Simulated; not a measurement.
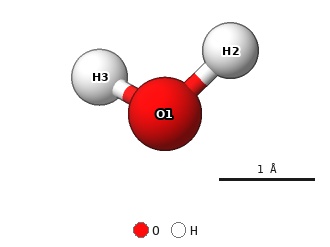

The structure as given in the input (ball-and-stick view, seen at a tilt; atoms are numbered from 1 in the order of the input).

# Single-point calculation of H$_{2}$O

System: H$_{2}$O.
Method: RKS BLYP-D4/def2-TZVPP.

The geometry comes from this level: PBE0-D4/def2-TZVP.

**Input**
```yaml
crystal:
  periodic: [false, false, false]
  atoms:
    - {symbol: O, position_ang: [0.704049, -0.296114, -1.146904]}
    - {symbol: H, position_ang: [0.765748, -1.218640, -0.890134]}
    - {symbol: H, position_ang: [0.317111, -0.307175, -2.024945]}
basis:
  gaussian: {orbitals: def2-TZVPP}
hamiltonian: {xc: {name: BLYP}, dispersion: d4}
```

Machine: 8 threads of Intel Xeon, 31 GiB of memory available, shared host.

Launch command:
```bash
dft run in.yaml --threads 8 --pin off --events-out ev --progress --plain --max-ram 19148MiB
```

**What the program printed**
```
Functional definition: BLYP
  name "BLYP"
  cite "Becke, Phys. Rev. A 38, 3098 (1988) doi:10.1103/PhysRevA.38.3098"
  cite "Lee, Yang & Parr, Phys. Rev. B 37, 785 (1988) doi:10.1103/PhysRevB.37.785"
  parameter beta = 0.0042
  parameter a = 0.04918
  parameter b = 0.132
  parameter c = 0.2533
  parameter d = 0.349
  exchange = b88_x(beta = beta)
  correlation = lyp_c(a = a, b = b, c = c, d = d)
269 factors; their error is unknown
mean field evaluation 1: about -2074.2593 eV, gradient 6.2e1 eV
mean field evaluation 2: about -2052.8162 eV, gradient 1.2e2 eV
mean field evaluation 4: about -2080.2764 eV, gradient 8.4e-1 eV
mean field evaluation 8: about -2080.2768 eV, gradient 1.9e-1 eV
mean field -2080.27678750 eV, -76.4487618782 hartree, gradient 8.6e-5 eV, S^2 0.000000; 0 other end points of the search recorded, 0 dependent functions left out
reference -2080.27697704 eV, -76.4487688440 hartree; 5, 5 occupied and 54, 54 virtual orbitals, 269 factors
Total energy: -2080.28981951 eV, -76.4492407960 hartree
```

**Key numbers**

```csv
quantity,value
outcome,converged
total energy,−2080.2898 eV
mean-field energy,−2080.2770 eV
dispersion energy,−0.0128 eV
SCF solution under orbital rotations,stable
peak memory,0.5 GiB
```

Cost: the BLYP-D4/def2-TZVPP run behind this (3 atoms in its input) needed 0.1 s of wall time on 8 threads of Intel Xeon Platinum 8488C. The machine was shared, and the program was a development build.
